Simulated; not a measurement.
# C₂H₆FGaN radical: a spread of methods and bases

How do the results and run time of C₂H₆FGaN radical respond when the settings are drawn wide?

Method: the settings change from run to run; program: unnamed code, Gaussian basis.

1 further run of the same task is left out (for a known fault of the program).

## (1) The molecule

An earlier PBE0-D4 in a triple-zeta def2 set relaxation fixed the geometry.

SMILES `[CH2][N](C)[GaH][F]`, 11 atoms, charge 0, spin multiplicity 2.

Atoms are counted from 1 here; the program's logs count them from 0.

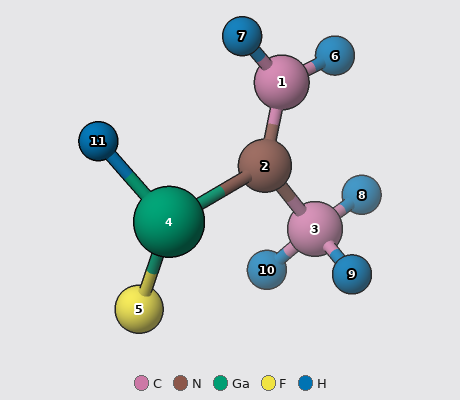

The structure; carbon pink, nitrogen brown, gallium teal, fluorine yellow, hydrogen blue; atoms are numbered from 1 in the order of the file.

Coordinates:

```xyz
11

C    -0.74280    1.24094   -0.38529
N    -0.01992    0.25117   -0.07924
C     0.22713   -0.80448   -1.03794
Ga    0.96765    0.06782    1.77685
F     0.79246   -1.72397    1.79281
H    -1.18471    1.34745   -1.37739
H    -0.92997    2.00997    0.36001
H    -0.34130   -0.65605   -1.95946
H     1.29532   -0.83598   -1.26112
H    -0.02939   -1.75479   -0.56812
H    -0.03448    0.85792    2.73888
```

## (2) LC-wPBE/cc-pVTZ-DK

File in.yaml:

```yaml
crystal:
  periodic: [false, false, false]
  atoms:
    - {symbol: C, position_ang: [-0.742797, 1.240936, -0.385288]}
    - {symbol: N, position_ang: [-0.019918, 0.251168, -0.079242]}
    - {symbol: C, position_ang: [0.227134, -0.804480, -1.037936]}
    - {symbol: Ga, position_ang: [0.967649, 0.067819, 1.776851]}
    - {symbol: F, position_ang: [0.792456, -1.723967, 1.792806]}
    - {symbol: H, position_ang: [-1.184713, 1.347449, -1.377392]}
    - {symbol: H, position_ang: [-0.929975, 2.009973, 0.360009]}
    - {symbol: H, position_ang: [-0.341304, -0.656050, -1.959459]}
    - {symbol: H, position_ang: [1.295324, -0.835980, -1.261117]}
    - {symbol: H, position_ang: [-0.029389, -1.754786, -0.568118]}
    - {symbol: H, position_ang: [-0.034479, 0.857918, 2.738885]}
basis:
  gaussian: {orbitals: cc-pVTZ-DK}
magnetization: {spin_polarized: true, initial_magnetization: 1}
hamiltonian: {xc: {name: LC-wPBE}}
output: {forces: true}
```

The run is started by

```console
$ dft run in.yaml --threads 2 --pin off --events-out ev --progress --plain --max-ram 32768MiB --backend cpu
```

Output:

```text
Functional definition: LC-wPBE
  name "LC-wPBE"
  cite "Vydrov & Scuseria, J. Chem. Phys. 125, 234109 (2006) doi:10.1063/1.2409292"
  cite "Heyd & Scuseria, J. Chem. Phys. 120, 7274 (2004) doi:10.1063/1.1668634"
  cite "Ernzerhof & Perdew, J. Chem. Phys. 109, 3313 (1998) doi:10.1063/1.476928"
  cite "Perdew, Burke & Ernzerhof, Phys. Rev. Lett. 77, 3865 (1996) doi:10.1103/PhysRevLett.77.3865"
  parent pbe
  parameter omega = 0.4/bohr
  exchange = pbe_x_sr(omega) + exact_x_lr(omega)
  correlation = pbe_c
1384 factors; their error is unknown
427 factors; integrals over basis functions are off by at most 2.1e-5 eV
mean field evaluation 1: about -59261.7084 eV, gradient 4.4e1 eV
mean field evaluation 2: about -59259.4506 eV, gradient 5.7e1 eV
mean field evaluation 4: about -59270.4036 eV, gradient 3.4e0 eV
mean field evaluation 8: about -59270.8149 eV, gradient 3.1e-1 eV
mean field evaluation 16: about -59270.7881 eV, gradient 1.8e-2 eV
mean field -59270.78815036 eV, -2178.1612893427 hartree, gradient 2.6e-5 eV, S^2 0.754683; 0 other end points of the search recorded, 0 dependent functions left out
the calculation of the forces begins
reference -59270.78815037 eV, -2178.1612893430 hartree; 33, 32 occupied and 214, 215 virtual orbitals, 1384 factors
Total energy: -59270.78815037 eV, -2178.1612893430 hartree
Relativity: scalar
Atom 0 at    -0.742797     1.240936    -0.385288 Å, force     0.240757    -0.320619     0.123461 eV/Å
Atom 1 at    -0.019918     0.251168    -0.079242 Å, force    -0.267608     0.397466    -0.134565 eV/Å
Atom 2 at     0.227134    -0.804480    -1.037936 Å, force     0.031331    -0.110423    -0.077296 eV/Å
Atom 3 at     0.967649     0.067819     1.776851 Å, force    -0.183117     0.031995     0.225747 eV/Å
Atom 4 at     0.792456    -1.723967     1.792806 Å, force    -0.015344     0.155846    -0.013412 eV/Å
Atom 5 at    -1.184713     1.347449    -1.377392 Å, force     0.009703    -0.049465     0.060813 eV/Å
Atom 6 at    -0.929975     2.009973     0.360009 Å, force     0.033688    -0.030084    -0.020152 eV/Å
Atom 7 at    -0.341304    -0.656050    -1.959459 Å, force     0.037682    -0.013028     0.062618 eV/Å
Atom 8 at     1.295324    -0.835980    -1.261117 Å, force    -0.079932     0.022798     0.023209 eV/Å
Atom 9 at    -0.029389    -1.754786    -0.568118 Å, force     0.009641     0.084624    -0.038120 eV/Å
Atom 10 at    -0.034479     0.857918     2.738885 Å, force     0.183199    -0.169109    -0.212304 eV/Å
Dipole moment:    -0.456447     0.579510    -1.028285 e Å
```

Wall time 81 s (2 threads, shared host); peak memory 0.64 GiB.

Largest force 0.498 eV/Å, dipole 6.08 D, ⟨S²⟩ 0.755.

## (3) RPBE/def2-TZVPP

This run has atoms shaken by 0.03 Å, D4 dispersion, high accuracy.

File in.yaml:

```yaml
crystal:
  periodic: [false, false, false]
  atoms:
    - {symbol: C, position_ang: [-0.771832, 1.250129, -0.338891]}
    - {symbol: N, position_ang: [0.000557, 0.206443, -0.051564]}
    - {symbol: C, position_ang: [0.135100, -0.842227, -1.010097]}
    - {symbol: Ga, position_ang: [0.921056, 0.074530, 1.757041]}
    - {symbol: F, position_ang: [0.778308, -1.723057, 1.791185]}
    - {symbol: H, position_ang: [-1.207223, 1.390175, -1.422291]}
    - {symbol: H, position_ang: [-0.921246, 1.988867, 0.371367]}
    - {symbol: H, position_ang: [-0.346804, -0.660582, -1.954859]}
    - {symbol: H, position_ang: [1.268598, -0.813836, -1.280381]}
    - {symbol: H, position_ang: [-0.068125, -1.756148, -0.557738]}
    - {symbol: H, position_ang: [-0.039160, 0.862976, 2.801286]}
basis:
  gaussian: {orbitals: def2-TZVPP}
magnetization: {spin_polarized: true, initial_magnetization: 1}
hamiltonian: {xc: {name: RPBE}, dispersion: d4}
accuracy: high
output: {forces: true}
```

Launched as before.

Output:

```text
Functional definition: RPBE
  name "RPBE"
  cite "Hammer, Hansen & Nørskov, Phys. Rev. B 59, 7413 (1999) doi:10.1103/PhysRevB.59.7413"
  cite "Perdew, Burke & Ernzerhof, Phys. Rev. Lett. 77, 3865 (1996) doi:10.1103/PhysRevLett.77.3865"
  parameter kappa = 0.804
  parameter beta = 0.06672455060314922
  exchange = rpbe_x(kappa = kappa, mu = beta*pi^2/3)
  correlation = pbe_c(beta = beta)
4510 factors; integrals over basis functions are off by at most 3.2e-8 eV
mean field evaluation 1: about -58737.0764 eV, gradient 6.5e1 eV
mean field evaluation 2: about -58602.1507 eV, gradient 1.6e2 eV
mean field evaluation 4: about -58750.3303 eV, gradient 3.5e1 eV
mean field evaluation 8: about -58756.4126 eV, gradient 1.8e0 eV
mean field evaluation 16: about -58756.4230 eV, gradient 2.7e-3 eV
mean field evaluation 32: about -58753.9345 eV, gradient 1.3e1 eV
mean field -58756.42299504 eV, -2159.2587185339 hartree, gradient 6.6e-8 eV, S^2 0.754572; 1 other end points of the search recorded, 0 dependent functions left out
the calculation of the forces begins
reference -58756.42299931 eV, -2159.2587186906 hartree; 33, 32 occupied and 223, 224 virtual orbitals, 4510 factors
Total energy: -58757.25865043 eV, -2159.2894283029 hartree
Atom 0 at    -0.771832     1.250129    -0.338891 Å, force     0.784246    -2.559814    -3.146083 eV/Å
Atom 1 at     0.000557     0.206443    -0.051564 Å, force    -2.302482     2.436883     0.117826 eV/Å
Atom 2 at     0.135100    -0.842227    -1.010097 Å, force     3.562041     1.467378    -1.367767 eV/Å
Atom 3 at     0.921056     0.074530     1.757041 Å, force     0.000725     0.391166     0.354645 eV/Å
Atom 4 at     0.778308    -1.723057     1.791185 Å, force     0.080569    -0.591099     0.109132 eV/Å
Atom 5 at    -1.207223     1.390175    -1.422291 Å, force     0.698439    -0.286054     1.923956 eV/Å
Atom 6 at    -0.921246     1.988867     0.371367 Å, force    -0.299741     1.530041     1.493768 eV/Å
Atom 7 at    -0.346804    -0.660582    -1.954859 Å, force    -0.814037     0.108862    -0.429184 eV/Å
Atom 8 at     1.268598    -0.813836    -1.280381 Å, force    -1.424401    -0.536900     0.341378 eV/Å
Atom 9 at    -0.068125    -1.756148    -0.557738 Å, force    -0.470748    -1.914603     0.754242 eV/Å
Atom 10 at    -0.039160     0.862976     2.801286 Å, force     0.185390    -0.045858    -0.151913 eV/Å
Dipole moment:    -0.301935     0.499736    -0.826588 e Å
```

Run time: 3 min. Hardware: 2 threads, shared host; peak memory 1.9 GiB.

Largest force 4.131 eV/Å, dipole 4.86 D, ⟨S²⟩ 0.755.

## (4) wPBEh/6-31G

Options: restricted open-shell orbitals, atoms shaken by 0.15 Å.

File in.yaml:

```yaml
crystal:
  periodic: [false, false, false]
  atoms:
    - {symbol: C, position_ang: [-0.794700, 1.329174, -0.231658]}
    - {symbol: N, position_ang: [-0.251043, 0.338918, -0.209244]}
    - {symbol: C, position_ang: [0.603371, -0.950220, -1.043481]}
    - {symbol: Ga, position_ang: [1.124881, -0.101071, 1.795483]}
    - {symbol: F, position_ang: [1.050519, -1.562902, 1.578614]}
    - {symbol: H, position_ang: [-1.058865, 1.323317, -1.416573]}
    - {symbol: H, position_ang: [-0.994930, 1.964618, 0.445502]}
    - {symbol: H, position_ang: [-0.301090, -0.522725, -1.748802]}
    - {symbol: H, position_ang: [1.303835, -0.705584, -1.319257]}
    - {symbol: H, position_ang: [0.359765, -1.737662, -0.503192]}
    - {symbol: H, position_ang: [0.094364, 0.859173, 2.923986]}
basis:
  gaussian: {orbitals: 6-31G}
magnetization: {spin_polarized: false, initial_magnetization: 1}
hamiltonian: {xc: {name: wPBEh}}
```

Same command.

Output:

```text
Functional definition: wPBEh
  name "wPBEh"
  cite "Heyd, Scuseria & Ernzerhof, J. Chem. Phys. 118, 8207 (2003) doi:10.1063/1.1564060"
  cite "Krukau, Vydrov, Izmaylov & Scuseria, J. Chem. Phys. 125, 224106 (2006) doi:10.1063/1.2404663"
  cite "Heyd & Scuseria, J. Chem. Phys. 120, 7274 (2004) doi:10.1063/1.1668634"
  cite "Ernzerhof & Perdew, J. Chem. Phys. 109, 3313 (1998) doi:10.1063/1.476928"
  cite "Perdew, Burke & Ernzerhof, Phys. Rev. Lett. 77, 3865 (1996) doi:10.1103/PhysRevLett.77.3865"
  parent pbe
  parameter a = 0.25
  parameter omega = 0.11/bohr
  exchange = wpbe_x - a*pbe_x_sr(omega) + a*exact_x_sr(omega)
  correlation = pbe_c
915 factors; integrals over basis functions are off by at most 2.8e-4 eV
115 factors; integrals over basis functions are off by at most 3.4e-7 eV
mean field evaluation 1: about -58706.3344 eV, gradient 7.0e1 eV
mean field evaluation 2: about -58706.5847 eV, gradient 6.9e1 eV
mean field evaluation 4: about -58718.0829 eV, gradient 3.7e1 eV
mean field evaluation 8: about -58721.3159 eV, gradient 9.9e-1 eV
mean field evaluation 16: about -58721.3348 eV, gradient 2.6e-3 eV
mean field evaluation 32: about -58711.6466 eV, gradient 5.0e1 eV
mean field -58721.33483697 eV, -2157.9692525083 hartree, gradient 3.9e-5 eV, S^2 0.750000; 1 other end points of the search recorded, 0 dependent functions left out
reference -58721.33488589 eV, -2157.9692543063 hartree; 33, 32 occupied and 44, 45 virtual orbitals, 915 factors
Total energy: -58721.33488589 eV, -2157.9692543063 hartree
```

Wall time 16 s (2 threads, shared host); peak memory 0.57 GiB.

## (5) LC-wPBE/def2-TZVPD

Set apart from the defaults: high accuracy.

File in.yaml:

```yaml
crystal:
  periodic: [false, false, false]
  atoms:
    - {symbol: C, position_ang: [-0.742797, 1.240936, -0.385288]}
    - {symbol: N, position_ang: [-0.019918, 0.251168, -0.079242]}
    - {symbol: C, position_ang: [0.227134, -0.804480, -1.037936]}
    - {symbol: Ga, position_ang: [0.967649, 0.067819, 1.776851]}
    - {symbol: F, position_ang: [0.792456, -1.723967, 1.792806]}
    - {symbol: H, position_ang: [-1.184713, 1.347449, -1.377392]}
    - {symbol: H, position_ang: [-0.929975, 2.009973, 0.360009]}
    - {symbol: H, position_ang: [-0.341304, -0.656050, -1.959459]}
    - {symbol: H, position_ang: [1.295324, -0.835980, -1.261117]}
    - {symbol: H, position_ang: [-0.029389, -1.754786, -0.568118]}
    - {symbol: H, position_ang: [-0.034479, 0.857918, 2.738885]}
basis:
  gaussian: {orbitals: def2-TZVPD}
magnetization: {spin_polarized: true, initial_magnetization: 1}
hamiltonian: {xc: {name: LC-wPBE}}
accuracy: high
output: {forces: true}
```

The command is unchanged.

Output:

```text
Functional definition: LC-wPBE
  name "LC-wPBE"
  cite "Vydrov & Scuseria, J. Chem. Phys. 125, 234109 (2006) doi:10.1063/1.2409292"
  cite "Heyd & Scuseria, J. Chem. Phys. 120, 7274 (2004) doi:10.1063/1.1668634"
  cite "Ernzerhof & Perdew, J. Chem. Phys. 109, 3313 (1998) doi:10.1063/1.476928"
  cite "Perdew, Burke & Ernzerhof, Phys. Rev. Lett. 77, 3865 (1996) doi:10.1103/PhysRevLett.77.3865"
  parent pbe
  parameter omega = 0.4/bohr
  exchange = pbe_x_sr(omega) + exact_x_lr(omega)
  correlation = pbe_c
4292 factors; integrals over basis functions are off by at most 4.8e-9 eV
983 factors; integrals over basis functions are off by at most 5.0e-9 eV
mean field evaluation 1: about -58738.2274 eV, gradient 4.7e1 eV
mean field evaluation 2: about -58733.9584 eV, gradient 6.5e1 eV
mean field evaluation 4: about -58748.0787 eV, gradient 3.7e0 eV
mean field evaluation 8: about -58748.5868 eV, gradient 4.4e-1 eV
mean field evaluation 16: about -58748.5976 eV, gradient 1.8e-2 eV
mean field evaluation 32: about -58748.5977 eV, gradient 2.1e-6 eV
mean field -58748.59765785 eV, -2158.9711426964 hartree, gradient 7.8e-8 eV, S^2 0.754224; 0 other end points of the search recorded, 0 dependent functions left out
the calculation of the forces begins
reference -58748.59765786 eV, -2158.9711426964 hartree; 33, 32 occupied and 226, 227 virtual orbitals, 4292 factors
Total energy: -58748.59765786 eV, -2158.9711426964 hartree
Atom 0 at    -0.742797     1.240936    -0.385288 Å, force     0.244458    -0.319569     0.134348 eV/Å
Atom 1 at    -0.019918     0.251168    -0.079242 Å, force    -0.232706     0.376829    -0.113579 eV/Å
Atom 2 at     0.227134    -0.804480    -1.037936 Å, force     0.034737    -0.077452    -0.054835 eV/Å
Atom 3 at     0.967649     0.067819     1.776851 Å, force    -0.137340     0.105074     0.108430 eV/Å
Atom 4 at     0.792456    -1.723967     1.792806 Å, force    -0.016506     0.022721     0.015780 eV/Å
Atom 5 at    -1.184713     1.347449    -1.377392 Å, force    -0.001780    -0.047991     0.037655 eV/Å
Atom 6 at    -0.929975     2.009973     0.360009 Å, force     0.024140    -0.004003    -0.003093 eV/Å
Atom 7 at    -0.341304    -0.656050    -1.959459 Å, force     0.022724    -0.012486     0.040407 eV/Å
Atom 8 at     1.295324    -0.835980    -1.261117 Å, force    -0.050430     0.018256     0.012905 eV/Å
Atom 9 at    -0.029389    -1.754786    -0.568118 Å, force    -0.006377     0.052562    -0.041455 eV/Å
Atom 10 at    -0.034479     0.857918     2.738885 Å, force     0.119080    -0.113941    -0.136563 eV/Å
Dipole moment:    -0.466863     0.603809    -1.034180 e Å
```

Wall time 4.9 min (2 threads, shared host); peak memory 2.5 GiB.

Largest force 0.457 eV/Å, dipole 6.17 D, ⟨S²⟩ 0.754.

## (6) wPBEh/def2-SVPD

This run has charge +1, multiplicity 1, a grid of angular degree 11, high accuracy.

in.yaml, as its differences from that of step 5:

```diff
@@ -15,6 +15,5 @@
 basis:
-  gaussian: {orbitals: def2-TZVPD}
-magnetization: {spin_polarized: true, initial_magnetization: 1}
-hamiltonian: {xc: {name: LC-wPBE}}
+  gaussian: {orbitals: def2-SVPD, final_grid: {core_spheres: 5, valence_spheres: 4, degree: 11}}
+total_charge: 1
+hamiltonian: {xc: {name: wPBEh}}
 accuracy: high
-output: {forces: true}
```

The command is unchanged.

Output:

```text
Functional definition: wPBEh
  name "wPBEh"
  cite "Heyd, Scuseria & Ernzerhof, J. Chem. Phys. 118, 8207 (2003) doi:10.1063/1.1564060"
  cite "Krukau, Vydrov, Izmaylov & Scuseria, J. Chem. Phys. 125, 224106 (2006) doi:10.1063/1.2404663"
  cite "Heyd & Scuseria, J. Chem. Phys. 120, 7274 (2004) doi:10.1063/1.1668634"
  cite "Ernzerhof & Perdew, J. Chem. Phys. 109, 3313 (1998) doi:10.1063/1.476928"
  cite "Perdew, Burke & Ernzerhof, Phys. Rev. Lett. 77, 3865 (1996) doi:10.1103/PhysRevLett.77.3865"
  parent pbe
  parameter a = 0.25
  parameter omega = 0.11/bohr
  exchange = wpbe_x - a*pbe_x_sr(omega) + a*exact_x_sr(omega)
  correlation = pbe_c
3462 factors; integrals over basis functions are off by at most 4.3e-9 eV
164 factors; integrals over basis functions are off by at most 2.0e-9 eV
mean field evaluation 1: about -58709.1034 eV, gradient 8.9e1 eV
mean field evaluation 2: about -58585.6495 eV, gradient 2.4e2 eV
mean field evaluation 4: about -58723.9021 eV, gradient 2.4e1 eV
mean field evaluation 8: about -58724.9544 eV, gradient 6.6e-1 eV
mean field evaluation 16: about -58725.0989 eV, gradient 4.4e-4 eV
mean field -58725.09889270 eV, -2158.1075790050 hartree, gradient 2.4e-8 eV, S^2 0.000000; 0 other end points of the search recorded, 0 dependent functions left out
reference -58725.09889789 eV, -2158.1075791958 hartree; 32, 32 occupied and 137, 137 virtual orbitals, 3462 factors
Total energy: -58725.09889789 eV, -2158.1075791958 hartree
```

Wall time 51 s (2 threads, shared host); peak memory 0.98 GiB.

## (7) B2GP-PLYP/pcseg-2

Set apart from the defaults: multiplicity 4.

in.yaml, as its differences from that of step 6:

```diff
@@ -15,5 +15,5 @@
 basis:
-  gaussian: {orbitals: def2-SVPD, final_grid: {core_spheres: 5, valence_spheres: 4, degree: 11}}
-total_charge: 1
-hamiltonian: {xc: {name: wPBEh}}
-accuracy: high
+  gaussian: {orbitals: pcseg-2}
+magnetization: {spin_polarized: true, initial_magnetization: 3}
+hamiltonian: {xc: {name: B2GP-PLYP}}
+output: {forces: true}
```

The command is unchanged.

Output:

```text
Functional definition: B2GP-PLYP
  name "B2GP-PLYP"
  cite "Karton, Tarnopolsky, Lamère, Schatz & Martin, J. Phys. Chem. A 112, 12868 (2008) doi:10.1021/jp801805p"
  cite "Becke, Phys. Rev. A 38, 3098 (1988) doi:10.1103/PhysRevA.38.3098"
  cite "Lee, Yang & Parr, Phys. Rev. B 37, 785 (1988) doi:10.1103/PhysRevB.37.785"
  parameter a = 0.65
  parameter c = 0.36
  exchange = (1 - a)*b88_x + a*exact_x
  correlation = (1 - c)*lyp_c + c*(mp2_os + mp2_ss)
1480 factors; integrals over basis functions are off by at most 1.3e-3 eV
mean field evaluation 1: about -58716.4893 eV, gradient 3.9e1 eV
mean field evaluation 2: about -58716.6553 eV, gradient 3.9e1 eV
mean field evaluation 4: about -58723.7250 eV, gradient 4.7e0 eV
mean field evaluation 8: about -58723.9680 eV, gradient 1.1e0 eV
mean field evaluation 16: about -58724.4841 eV, gradient 8.5e-1 eV
mean field evaluation 32: about -58724.3226 eV, gradient 9.6e-1 eV
mean field -58724.49875198 eV, -2158.0855242404 hartree, gradient 1.6e-6 eV, S^2 3.767835; 2 other end points of the search recorded, 0 dependent functions left out
13 core orbitals not correlated: weight in the atoms' cores, before any rotation towards them, 1.000 or more for the frozen orbitals, at most 0.000 for the correlated occupied ones
reference -58724.49889147 eV, -2158.0855293664 hartree; 21, 18 occupied and 213, 216 virtual orbitals, 1480 factors
second order -27.43313714 eV of doubles, -0.00000000 eV of singles
the calculation of the forces begins
Total energy: -58734.37482084 eV, -2158.4484630766 hartree
Atom 0 at    -0.742797     1.240936    -0.385288 Å, force    -7.033949     9.174910    -2.616823 eV/Å
Atom 1 at    -0.019918     0.251168    -0.079242 Å, force     7.229998    -9.283677     1.598854 eV/Å
Atom 2 at     0.227134    -0.804480    -1.037936 Å, force    -0.962096     0.409002     0.527081 eV/Å
Atom 3 at     0.967649     0.067819     1.776851 Å, force     0.561749     0.160229     0.321751 eV/Å
Atom 4 at     0.792456    -1.723967     1.792806 Å, force    -0.124898     0.009088    -0.089676 eV/Å
Atom 5 at    -1.184713     1.347449    -1.377392 Å, force     0.619346     0.269970     0.229103 eV/Å
Atom 6 at    -0.929975     2.009973     0.360009 Å, force    -0.373189    -0.455641    -0.225202 eV/Å
Atom 7 at    -0.341304    -0.656050    -1.959459 Å, force     0.008771    -0.052289     0.274042 eV/Å
Atom 8 at     1.295324    -0.835980    -1.261117 Å, force     0.070461     0.014849     0.187618 eV/Å
Atom 9 at    -0.029389    -1.754786    -0.568118 Å, force     0.139321    -0.143582    -0.067415 eV/Å
Atom 10 at    -0.034479     0.857918     2.738885 Å, force    -0.135515    -0.102858    -0.139333 eV/Å
Dipole moment:    -0.290252     0.327928    -0.975570 e Å
```

Wall time 6.9 min (2 threads, shared host); peak memory 1.3 GiB.

Largest force 11.875 eV/Å, dipole 5.14 D, ⟨S²⟩ 3.768.

[end of part 1 of 2]
